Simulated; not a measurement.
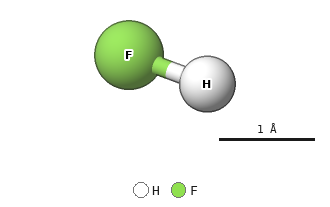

*The input geometry (ball-and-stick view, seen at a tilt).*

Bond lengths as drawn: F–H 0.99 Å.

Geometry relaxation, with input and output: HF

System: HF.
Method: RKS PBE0-D4/def2-TZVP.

Figures and captions count atoms from 1; the log counts them from 0 in places.

Input:
```yaml
crystal:
  periodic: [false, false, false]
  atoms:
    - {symbol: H, position_ang: [0.534266, -0.500634, 1.115240]}
    - {symbol: F, position_ang: [0.619764, -1.350545, 1.609020]}
basis:
  gaussian: {orbitals: def2-TZVP}
hamiltonian: {xc: pbe0, dispersion: d4}
relax: {f_tol: 0.005, max_steps: 200}
```

Command:
```bash
dft run in.yaml --threads 4 --pin off --events-out ev --progress --plain --max-ram 9574MiB
```

What the program printed:
```
Functional definition: PBE0
  name "PBE0"
  cite "Adamo & Barone, J. Chem. Phys. 110, 6158 (1999) doi:10.1063/1.478522"
  cite "Perdew, Burke & Ernzerhof, Phys. Rev. Lett. 77, 3865 (1996) doi:10.1103/PhysRevLett.77.3865"
  parent pbe
  parameter a = 0.25
  parameter kappa = 0.804
  parameter beta = 0.06672455060314922
  exchange = (1 - a)*pbe_x(kappa = kappa, mu = beta*pi^2/3) + a*exact_x
  correlation = pbe_c(beta = beta)
200 factors; their error is unknown
mean field evaluation 1: about -2730.2784 eV, gradient 3.1e1 eV
mean field evaluation 2: about -2728.7118 eV, gradient 4.8e1 eV
mean field evaluation 4: about -2731.6740 eV, gradient 1.6e-1 eV
mean field evaluation 8: about -2731.6865 eV, gradient 1.6e-3 eV
mean field -2731.68654888 eV, -100.3876290678 hartree, gradient 6.9e-6 eV, S^2 0.000000; 0 other end points of the search recorded, 0 dependent functions left out
the calculation of the forces begins
reference -2731.68655812 eV, -100.3876294072 hartree; 5, 5 occupied and 32, 32 virtual orbitals, 200 factors
relax step   1: F+E_penalty+E_count = -2731.68808399 eV  Δ(F+E_penalty+E_count) = +0.000e0 eV  max|allowed force component| = 2.752e0 eV/Å  Δτ_max = 0.0000 Å  (21 SCF iters, accepted)
these checks for a lower state are left out or cut short: starts, cluster_reference, orbital_swaps, neighbouring_geometries, increment
200 factors; their error is unknown
mean field evaluation 16: about -2731.7941 eV, gradient 1.8e-1 eV
mean field -2731.79412785 eV, -100.3915825220 hartree, gradient 2.5e-5 eV, S^2 0.000000; 0 other end points of the search recorded, 0 dependent functions left out
the calculation of the forces begins
reference -2731.79413652 eV, -100.3915828406 hartree; 5, 5 occupied and 32, 32 virtual orbitals, 200 factors
relax step   2: F+E_penalty+E_count = -2731.79564642 eV  Δ(F+E_penalty+E_count) = -1.076e-1 eV  max|allowed force component| = 7.943e-1 eV/Å  Δτ_max = 0.0252 Å  (24 SCF iters, accepted)
these checks for a lower state are left out or cut short: starts, cluster_reference, orbital_swaps, neighbouring_geometries, increment
200 factors; their error is unknown
mean field -2731.80141638 eV, -100.3918503706 hartree, gradient 2.5e-5 eV, S^2 0.000000; 0 other end points of the search recorded, 0 dependent functions left out
the calculation of the forces begins
reference -2731.80142478 eV, -100.3918506790 hartree; 5, 5 occupied and 32, 32 virtual orbitals, 200 factors
relax step   3: F+E_penalty+E_count = -2731.80292868 eV  Δ(F+E_penalty+E_count) = -7.282e-3 eV  max|allowed force component| = 1.613e-1 eV/Å  Δτ_max = 0.0096 Å  (24 SCF iters, accepted)
these checks for a lower state are left out or cut short: starts, cluster_reference, orbital_swaps, neighbouring_geometries, increment
200 factors; their error is unknown
mean field evaluation 32: about -2731.8016 eV, gradient 1.9e-1 eV
mean field -2731.80158162 eV, -100.3918564429 hartree, gradient 2.5e-5 eV, S^2 0.000000; 0 other end points of the search recorded, 0 dependent functions left out
the calculation of the forces begins
reference -2731.80159009 eV, -100.3918567540 hartree; 5, 5 occupied and 32, 32 virtual orbitals, 200 factors
relax step   4: F+E_penalty+E_count = -2731.80309556 eV  Δ(F+E_penalty+E_count) = -1.669e-4 eV  max|allowed force component| = 1.025e-1 eV/Å  Δτ_max = 0.0025 Å  (25 SCF iters, accepted)
these checks for a lower state are left out or cut short: starts, cluster_reference, orbital_swaps, neighbouring_geometries, increment
200 factors; their error is unknown
mean field -2731.80169996 eV, -100.3918607919 hartree, gradient 2.5e-5 eV, S^2 0.000000; 0 other end points of the search recorded, 0 dependent functions left out
the calculation of the forces begins
reference -2731.80170840 eV, -100.3918611020 hartree; 5, 5 occupied and 32, 32 virtual orbitals, 200 factors
relax step   5: F+E_penalty+E_count = -2731.80321326 eV  Δ(F+E_penalty+E_count) = -1.177e-4 eV  max|allowed force component| = 5.106e-4 eV/Å  Δτ_max = 0.0010 Å  (25 SCF iters, accepted)
200 factors; their error is unknown
mean field evaluation 64: about -2731.8017 eV, gradient 6.9e-6 eV
```

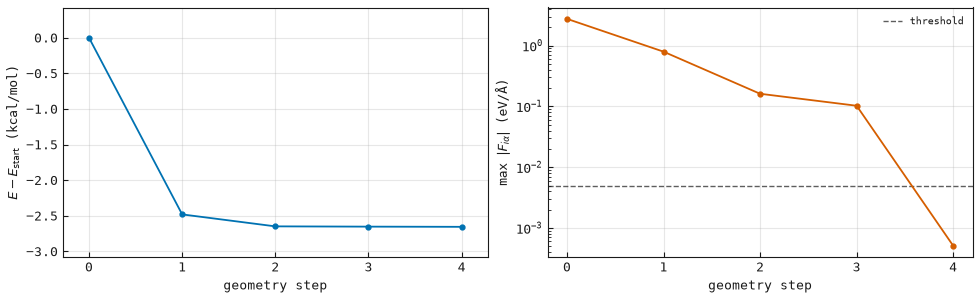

*Progress of the relaxation, step by step (the first geometry is step 0 here and step 1 in the log).*

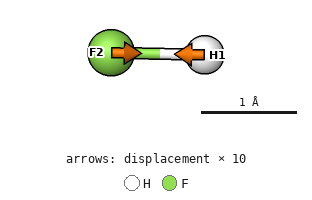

*The starting structure with the displacements as orange arrows, magnified 10 times (ball-and-stick view, seen at a tilt). The two geometries are laid on each other by the best rigid fit.*

The largest moves after the best rigid fit, 0.033 Å, are those of H1 and F2. Largest moves by element: F 0.033 Å, H 0.033 Å. Among the contacts that change: H1–F2 0.987 → 0.920 Å. After 4 geometry steps the energy has fallen by 2.65 kcal/mol. Largest force component: 2.8 eV/Å at the start, 0.00051 eV/Å at the end. (Atoms are counted from 1 in the order of the input.)

```
mean field -2731.80169996 eV, -100.3918607919 hartree, gradient 2.5e-5 eV, S^2 0.000000; 1 other end points of the search recorded, 0 dependent functions left out
the calculation of the forces begins
reference -2731.80170840 eV, -100.3918611020 hartree; 5, 5 occupied and 32, 32 virtual orbitals, 200 factors
Total energy: -2731.80322170 eV, -100.3919167146 hartree
Atom 0 at     0.537151    -0.529313     1.131902 Å, force     0.000051    -0.000511     0.000297 eV/Å
Atom 1 at     0.616879    -1.321866     1.592358 Å, force    -0.000051     0.000511    -0.000297 eV/Å
Dipole moment:    -0.034734     0.345277    -0.200599 e Å
```

Trajectory as extended XYZ (Å, eV, eV/Å), 5 frames, from step=1 to step=5:
```
2
Properties=species:S:1:pos:R:3:forces:R:3 step=1 energy=-2731.68808
H     0.5343   -0.5006    1.1152    0.2769  -2.7521   1.5989
F     0.6198   -1.3505    1.6090   -0.2769   2.7521  -1.5989
2
Properties=species:S:1:pos:R:3:forces:R:3 step=2 energy=-2731.79565
H     0.5365   -0.5224    1.1279    0.0799  -0.7943   0.4615
F     0.6176   -1.3288    1.5964   -0.0799   0.7943  -0.4615
2
Properties=species:S:1:pos:R:3:forces:R:3 step=3 energy=-2731.80293
H     0.5373   -0.5306    1.1327   -0.0162   0.1613  -0.0937
F     0.6167   -1.3205    1.5916    0.0162  -0.1613   0.0937
2
Properties=species:S:1:pos:R:3:forces:R:3 step=4 energy=-2731.80310
H     0.5371   -0.5285    1.1314    0.0103  -0.1025   0.0595
F     0.6170   -1.3227    1.5929   -0.0103   0.1025  -0.0595
2
Properties=species:S:1:pos:R:3:forces:R:3 step=5 energy=-2731.80321
H     0.5372   -0.5293    1.1319    0.0001  -0.0005   0.0003
F     0.6169   -1.3219    1.5924   -0.0001   0.0005  -0.0003
```

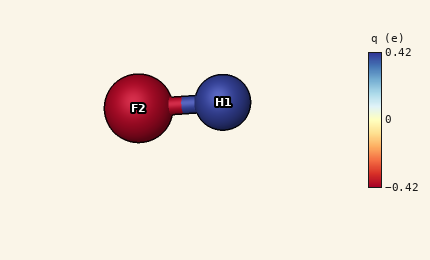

*Mulliken charges, as the colour of each atom (ball-and-stick view, seen at a tilt; atoms are numbered from 1 in the order of the input).*

By element: H +0.40 and F −0.40 e.

Summary:

```tsv
quantity	value
outcome	converged
total energy	−2731.8032 eV
mean-field energy	−2731.8017 eV
dispersion energy	−0.0015 eV
SCF solution under orbital rotations	stable
largest force (length of the vector) at the end	0.001 eV/Å
dipole moment	1.93 D
hardware	4 threads of Arm Neoverse V2, 23 GiB of memory available, shared host
peak memory	0.55 GiB
```

Cost: the PBE0-D4/def2-TZVP relaxation behind this (2 atoms in its input) needed 0.5 s (wall time) on 4 threads of Arm Neoverse V2. The machine was shared, so the time is rough. The program was a development build.
